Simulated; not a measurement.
# BSiH (singlet): one geometry, many settings at a displaced geometry (v2)

What do other methods and options give for BSiH (singlet) at this geometry, and how long do they take?

The runs use an electronic-structure code, Gaussian basis; the settings change from run to run.

14 further runs of the same task are left out: 5 that didn't finish, 9 set aside as unsound or not needed.

### 1 What is computed

The geometry is a PBE0/def2-TZVP stationary point (not a proven minimum) with its atoms shifted at random (size 0.100 Å).

3 atoms, charge 0, spin multiplicity 1.

Atoms are counted from 1 here; the program's logs count them from 0.

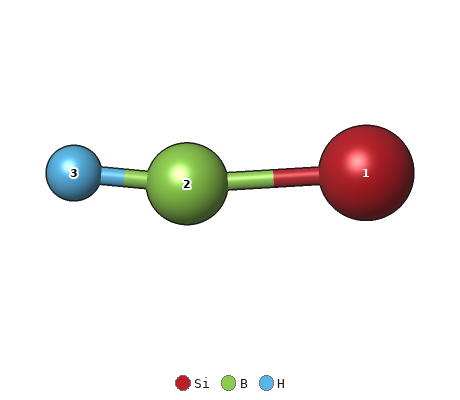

The structure; silicon red, boron green, hydrogen blue; atoms are numbered from 1 in the order of the file.

### 2 CASSCF(2,10)/def2-mTZVP

File in.yaml:

```yaml
crystal:
  periodic: [false, false, false]
  atoms:
    - {symbol: Si, position_ang: [0.084376, 0.005225, 1.653752]}
    - {symbol: B, position_ang: [-0.080498, 0.013599, -0.229803]}
    - {symbol: H, position_ang: [-0.003878, -0.018825, -1.423949]}
basis:
  gaussian: {orbitals: def2-mTZVP, point_charges: [{charge: 1.00, position_ang: [2.672, -0.333, -0.823]}]}
correlation: {active_space: {window: {electrons: 2, orbitals: 10}}}
scf: {lower_state_search: light}
```

Command:

```bash
> dft run in.yaml --threads 1 --pin off --events-out ev --progress --plain --max-ram 2393MiB
```

The log of the run:

```text
Functional definition: HF
  name "HF"
  cite "Fock, Z. Phys. 61, 126 (1930) doi:10.1007/BF01340294"
  parent pbe
  exchange = exact_x
  correlation = 0
393 factors; integrals over basis functions are off by at most 1.0e-3 eV
mean field evaluation 1: about -8545.7484 eV, gradient 1.2e1 eV
mean field evaluation 2: about -8545.7485 eV, gradient 1.2e1 eV
mean field evaluation 4: about -8546.6336 eV, gradient 1.7e0 eV
mean field evaluation 8: about -8546.6552 eV, gradient 3.7e-4 eV
mean field evaluation 16: about -8546.6540 eV, gradient 2.9e-1 eV
mean field -8546.65516897 eV, -314.0837843289 hartree, gradient 1.6e-6 eV, S^2 0.000000; 2 other end points of the search recorded, 0 dependent functions left out
reference -8546.65516897 eV, -314.0837843289 hartree; 10, 10 occupied and 34, 34 virtual orbitals, 393 factors
state -8547.32402946 eV, -314.1083644983 hartree
Total energy: -8547.32402946 eV, -314.1083644983 hartree
```

Wall time 15 s (1 thread of Intel Xeon at 2.50GHz, shared host).

From the report: 100 determinants; active occupations 1.96, 0.02, 0.01, 0.00, 0.00, 0.00, 0.00, 0.00, 0.00, 0.00.

### 3 CASSCF(8,6)/cc-pVDZ

File in.yaml:

```yaml
crystal:
  periodic: [false, false, false]
  atoms:
    - {symbol: Si, position_ang: [0.084376, 0.005225, 1.653752]}
    - {symbol: B, position_ang: [-0.080498, 0.013599, -0.229803]}
    - {symbol: H, position_ang: [-0.003878, -0.018825, -1.423949]}
basis:
  gaussian: {orbitals: cc-pVDZ, fitting: {mean_field: def2-universal-jkfit}}
correlation: {active_space: {window: {electrons: 8, orbitals: 6}, states: [{multiplicity: 1, weights: [0.5, 1, 0.5, 1]}], root: 0}}
```

The command is unchanged.

The log of the run:

```text
Functional definition: HF
  name "HF"
  cite "Fock, Z. Phys. 61, 126 (1930) doi:10.1007/BF01340294"
  parent pbe
  exchange = exact_x
  correlation = 0
221 factors; integrals over basis functions are off by at most 2.5e-1 eV
mean field evaluation 1: about -8544.9674 eV, gradient 9.2e0 eV
mean field evaluation 2: about -8545.4619 eV, gradient 3.0e0 eV
mean field evaluation 4: about -8545.5321 eV, gradient 2.6e-1 eV
mean field evaluation 8: about -8545.5312 eV, gradient 5.3e-1 eV
mean field evaluation 16: about -8545.5316 eV, gradient 6.7e-1 eV
mean field evaluation 32: about -8545.5338 eV, gradient 2.6e-4 eV
mean field -8545.53380318 eV, -314.0425748962 hartree, gradient 1.3e-6 eV, S^2 0.000000; 6 other end points of the search recorded, 0 dependent functions left out
reference -8545.53380318 eV, -314.0425748962 hartree; 10, 10 occupied and 27, 27 virtual orbitals, 221 factors
state -8546.37167669 eV, -314.0733661795 hartree
state -8546.24477776 eV, -314.0687027299 hartree
state -8546.00548221 eV, -314.0599087808 hartree
state -8544.36865541 eV, -313.9997565053 hartree
Total energy: -8546.37167669 eV, -314.0733661795 hartree
```

Wall time 4 s (1 thread of Intel Xeon at 2.50GHz, shared host).

From the report: 225 determinants; active occupations (of the averaged states) 2.00, 1.99, 1.65, 1.29, 1.00, 0.08.

### 4 BCCD(T)/STO-3G

File in.yaml:

```yaml
crystal:
  periodic: [false, false, false]
  atoms:
    - {symbol: Si, position_ang: [0.084376, 0.005225, 1.653752]}
    - {symbol: B, position_ang: [-0.080498, 0.013599, -0.229803]}
    - {symbol: H, position_ang: [-0.003878, -0.018825, -1.423949]}
basis:
  gaussian: {orbitals: STO-3G}
magnetization: {spin_polarized: true, initial_magnetization: 0}
hamiltonian: {xc: {name: r2SCAN}}
correlation: {method: bccd_t, electrons: outside_noble_gas}
```

Same command.

The log of the run:

```text
Functional definition: r2SCAN
  name "r2SCAN"
  cite "Furness, Kaplan, Ning, Perdew & Sun, J. Phys. Chem. Lett. 11, 8208 (2020) doi:10.1021/acs.jpclett.0c02405"
  cite "Furness, Kaplan, Ning, Perdew & Sun, J. Phys. Chem. Lett. 11, 9248 (2020) doi:10.1021/acs.jpclett.0c03077"
  parent r2scan
  parameter k0 = 0.174
  parameter k1 = 0.065
  parameter a1 = 4.9479
  exchange = r2scan_x(k0 = k0, k1 = k1, a1 = a1)
  correlation = r2scan_c
168 factors; integrals over basis functions are off by at most 3.8e-5 eV
mean field evaluation 1: about -8461.8106 eV, gradient 8.7e0 eV
mean field evaluation 2: about -8461.7860 eV, gradient 8.7e0 eV
mean field evaluation 4: about -8462.2334 eV, gradient 4.9e0 eV
mean field evaluation 8: about -8463.0559 eV, gradient 1.5e0 eV
mean field evaluation 16: about -8463.4370 eV, gradient 6.4e-2 eV
mean field evaluation 32: about -8463.1403 eV, gradient 4.6e0 eV
mean field evaluation 64: about -8462.3767 eV, gradient 3.0e0 eV
mean field evaluation 96: about -8462.6239 eV, gradient 9.2e-1 eV
mean field evaluation 128: about -8463.4368 eV, gradient 1.8e-1 eV
mean field evaluation 160: about -8463.1626 eV, gradient 1.6e0 eV
mean field -8463.43730723 eV, -311.0255843168 hartree, gradient 2.3e-10 eV, S^2 1.000559; 13 other end points of the search recorded, 0 dependent functions left out
6 core orbitals not correlated: weight in the atoms' cores, before any rotation towards them, 0.999 or more for the frozen orbitals, at most 0.000 for the correlated occupied ones
reference -8444.97317426 eV, -310.3470399457 hartree; 4, 4 occupied and 5, 5 virtual orbitals, 168 factors
second order -2.10116180 eV of doubles, -0.04274291 eV of singles
cycle   1  -2.53975559 eV  change   -4.1e-1 eV  update   6.8e-2
cycle   2  -2.75551587 eV  change   -2.2e-1 eV  update   3.1e-2
cycle   3  -2.78500751 eV  change   -2.9e-2 eV  update   1.4e-2
cycle   4  -2.79362496 eV  change   -8.6e-3 eV  update   1.1e-2
cycle   5  -2.80426452 eV  change   -1.1e-2 eV  update   1.0e-2
cycle   6  -2.82650186 eV  change   -2.2e-2 eV  update   8.5e-3
cycle   7  -2.84569404 eV  change   -1.9e-2 eV  update   4.8e-3
cycle   8  -2.84986765 eV  change   -4.2e-3 eV  update   2.2e-3
cycle   9  -2.85011373 eV  change   -2.5e-4 eV  update   1.1e-3
cycle  10  -2.85100280 eV  change   -8.9e-4 eV  update   7.1e-4
cycle  11  -2.85122585 eV  change   -2.2e-4 eV  update   4.3e-4
cycle  12  -2.85135280 eV  change   -1.3e-4 eV  update   2.5e-4
cycle  13  -2.85130976 eV  change    4.3e-5 eV  update   1.3e-4
cycle  14  -2.85140174 eV  change   -9.2e-5 eV  update   7.9e-5
cycle  15  -2.85141770 eV  change   -1.6e-5 eV  update   3.7e-5
cycle  16  -2.85138313 eV  change    3.5e-5 eV  update   1.7e-5
cycle  17  -2.85138457 eV  change   -1.4e-6 eV  update   5.2e-6
perturbative correction -0.12374544 eV, -0.0045475610 hartree
WARN: the results are in doubt because among natural orbitals full CI differs from the method by +0.389 eV
Total energy: -8447.94830427 eV, -310.4563739570 hartree
In doubt: among natural orbitals full CI differs from the method by +0.389 eV
```

Run time: 31 s. Hardware: 1 thread of Intel Xeon at 2.50GHz, shared host.

From the report: ⟨S²⟩ of the determinant 1.001 (pure singlet: 0.00); correlation -2.9751 eV; largest double amplitude 0.30. The determinant is far from a pure spin state, so its energy mixes those of several spin states (harmless only where they are near-degenerate, as at dissociation). The program marks this result as in doubt; its last lines say why.

### 5 CCSDT(Q) on RHF/def2-SVP

File in.yaml:

```yaml
crystal:
  periodic: [false, false, false]
  atoms:
    - {symbol: Si, position_ang: [0.084376, 0.005225, 1.653752]}
    - {symbol: B, position_ang: [-0.080498, 0.013599, -0.229803]}
    - {symbol: H, position_ang: [-0.003878, -0.018825, -1.423949]}
basis:
  gaussian: {orbitals: def2-SVP}
magnetization: {spin_polarized: false}
correlation: {method: ccsdt_q, electrons: outside_noble_gas}
scf: {omitted_lower_state_checks: [cluster_reference]}
output: {forces: true}
```

Same command.

The log of the run:

```text
Functional definition: HF
  name "HF"
  cite "Fock, Z. Phys. 61, 126 (1930) doi:10.1007/BF01340294"
  parent pbe
  exchange = exact_x
  correlation = 0
these checks for a lower state are left out or cut short: cluster_reference
582 factors; integrals over basis functions are off by at most 2.1e-7 eV
mean field evaluation 1: about -8541.7686 eV, gradient 9.3e0 eV
mean field evaluation 2: about -8541.7688 eV, gradient 9.3e0 eV
mean field evaluation 4: about -8542.3283 eV, gradient 8.7e-1 eV
mean field evaluation 8: about -8542.3339 eV, gradient 2.0e-3 eV
mean field evaluation 16: about -8542.3339 eV, gradient 2.0e-2 eV
mean field evaluation 32: about -8542.3342 eV, gradient 2.6e-4 eV
mean field evaluation 64: about -8542.3341 eV, gradient 1.1e-3 eV
mean field -8542.33420114 eV, -313.9249916898 hartree, gradient 8.8e-10 eV, S^2 0.000000; 7 other end points of the search recorded, 0 dependent functions left out; unrestricted orbitals would lower it
6 core orbitals not correlated: weight in the atoms' cores, before any rotation towards them, 1.000 or more for the frozen orbitals, at most 0.000 for the correlated occupied ones
reference -8542.33420114 eV, -313.9249916898 hartree; 4, 4 occupied and 27, 27 virtual orbitals, 582 factors
second order -3.82895365 eV of doubles, -0.00000000 eV of singles
cycle   1  -4.46460286 eV  change   -6.4e-1 eV  update   9.1e-2
cycle   2  -4.94599545 eV  change   -4.8e-1 eV  update   4.7e-2
cycle   3  -5.03494120 eV  change   -8.9e-2 eV  update   2.1e-2
cycle   4  -5.03520544 eV  change   -2.6e-4 eV  update   1.2e-2
cycle   5  -5.04151407 eV  change   -6.3e-3 eV  update   9.6e-3
cycle   6  -5.04725962 eV  change   -5.7e-3 eV  update   8.9e-3
cycle   7  -5.04903674 eV  change   -1.8e-3 eV  update   8.3e-3
cycle   8  -5.06058116 eV  change   -1.2e-2 eV  update   7.8e-3
cycle   9  -5.07411529 eV  change   -1.4e-2 eV  update   6.9e-3
cycle  10  -5.08259603 eV  change   -8.5e-3 eV  update   5.8e-3
cycle  11  -5.10010836 eV  change   -1.8e-2 eV  update   4.4e-3
cycle  12  -5.11136322 eV  change   -1.1e-2 eV  update   2.5e-3
cycle  13  -5.11682570 eV  change   -5.5e-3 eV  update   1.0e-3
cycle  14  -5.11671226 eV  change    1.1e-4 eV  update   4.2e-4
cycle  15  -5.11663600 eV  change    7.6e-5 eV  update   2.4e-4
cycle  16  -5.11673293 eV  change   -9.7e-5 eV  update   1.4e-4
cycle  17  -5.11663226 eV  change    1.0e-4 eV  update   8.4e-5
cycle  18  -5.11664011 eV  change   -7.8e-6 eV  update   5.7e-5
cycle  19  -5.11666290 eV  change   -2.3e-5 eV  update   4.1e-5
cycle  20  -5.11665483 eV  change    8.1e-6 eV  update   3.2e-5
cycle  21  -5.11664521 eV  change    9.6e-6 eV  update   2.3e-5
cycle  22  -5.11665906 eV  change   -1.4e-5 eV  update   1.1e-5
cycle  23  -5.11667064 eV  change   -1.2e-5 eV  update   6.2e-6
cycle  24  -5.11667636 eV  change   -5.7e-6 eV  update   3.5e-6
cycle  25  -5.11667405 eV  change    2.3e-6 eV  update   2.1e-6
cycle  26  -5.11667074 eV  change    3.3e-6 eV  update   1.2e-6
cycle  27  -5.11666946 eV  change    1.3e-6 eV  update   6.3e-7
cycle  28  -5.11666826 eV  change    1.2e-6 eV  update   4.4e-7
cycle  29  -5.11666771 eV  change    5.5e-7 eV  update   2.4e-7
cycle  30  -5.11666734 eV  change    3.7e-7 eV  update   2.2e-7
cycle  31  -5.11666756 eV  change   -2.2e-7 eV  update   1.1e-7
cycle  32  -5.11666734 eV  change    2.2e-7 eV  update   1.1e-7
cycle  33  -5.11666732 eV  change    1.7e-8 eV  update   9.9e-8
cycle  34  -5.11666735 eV  change   -2.4e-8 eV  update   1.3e-7
cycle  35  -5.11666738 eV  change   -3.6e-8 eV  update   1.1e-7
cycle  36  -5.11666738 eV  change    3.1e-9 eV  update   8.7e-8
cycle  37  -5.11666733 eV  change    5.5e-8 eV  update   7.4e-8
cycle  38  -5.11666742 eV  change   -9.7e-8 eV  update   7.8e-8
cycle   1  -5.11666690 eV  update   3.1e-7
cycle   2  -5.11666673 eV  change    1.7e-7 eV  update   2.1e-7
cycle   3  -5.11666647 eV  change    2.6e-7 eV  update   1.8e-7
cycle   4  -5.11666633 eV  change    1.4e-7 eV  update   1.6e-7
cycle   5  -5.11666607 eV  change    2.6e-7 eV  update   1.5e-7
cycle   6  -5.11666568 eV  change    3.9e-7 eV  update   1.3e-7
cycle   7  -5.11666547 eV  change    2.0e-7 eV  update   8.3e-8
cycle   8  -5.11666535 eV  change    1.2e-7 eV  update   6.2e-8
cycle   9  -5.11666523 eV  change    1.2e-7 eV  update   4.9e-8
cycle  10  -5.11666517 eV  change    5.1e-8 eV  update   3.2e-8
cycle  11  -5.11666517 eV  change    5.7e-9 eV  update   2.0e-8
cycle  12  -5.11666515 eV  change    2.2e-8 eV  update   1.1e-8
cycle  13  -5.11666514 eV  change    3.9e-9 eV  update   5.7e-9
cycle  14  -5.11666514 eV  change    3.5e-9 eV  update   3.4e-9
cycle  15  -5.11666514 eV  change   -1.1e-9 eV  update   2.0e-9
cycle  16  -5.11666514 eV  change   -1.9e-9 eV  update   1.2e-9
cycle  17  -5.11666514 eV  change  -4.8e-10 eV  update  6.5e-10
perturbative correction -0.06392330 eV, -0.0023491381 hartree
WARN: these amplitudes may be one of several solutions (largest doubles amplitude 0.63, level shift 0.00 eV)
the calculation of the forces begins
Total energy: -8547.51478959 eV, -314.1153748037 hartree
Atom 0 at     0.084376     0.005225     1.653752 Å, force    -0.043073     0.014310     0.387160 eV/Å
Atom 1 at    -0.080498     0.013599    -0.229803 Å, force     0.162354    -0.038702    -0.354213 eV/Å
Atom 2 at    -0.003878    -0.018825    -1.423949 Å, force    -0.119281     0.024392    -0.032948 eV/Å
Dipole moment:    -0.020693     0.002439    -0.135755 e Å
Checks for a lower state left out: cluster_reference
```

Wall time 75 s (1 thread of Intel Xeon at 2.50GHz, shared host); peak memory 0.32 GiB.

From the report: correlation -5.1806 eV; T1 0.017; largest double amplitude 0.63. The report flags that the cluster equations may have other roots.

### 6 The runs in one table

 † marks a result that the program doubts.

| level | correlated | functions | energy (eV) | time |
| --- | --- | --- | --- | --- |
| CASSCF(2,10)/def2-mTZVP (beside a point charge) |  | 44 | -8547.3240 | 15 s |
| CASSCF(8,6)/cc-pVDZ (lowest root of an average) |  | 37 | -8546.3717 | 4 s |
| BCCD(T)/STO-3G (on r2SCAN orbitals) † | outside noble gas | 15 | -8447.9483 | 31 s |
| CCSDT(Q) on RHF/def2-SVP † | outside noble gas | 37 | -8547.5148 | 75 s |

### 7 Summary of results

| quantity | value |
| --- | --- |
| runs | 4 |
| quickest | CASSCF(8,6)/cc-pVDZ (lowest root of an average), 4 s |
| slowest | CCSDT(Q) on RHF/def2-SVP †, 75 s |

**Reading.** Total energies in different bases, with other cores or another treatment of relativity can't be set against each other. CCSDT(Q) on RHF/def2-SVP † took 19 times as long as CASSCF(8,6)/cc-pVDZ (lowest root of an average); the jobs differ in more than the method.
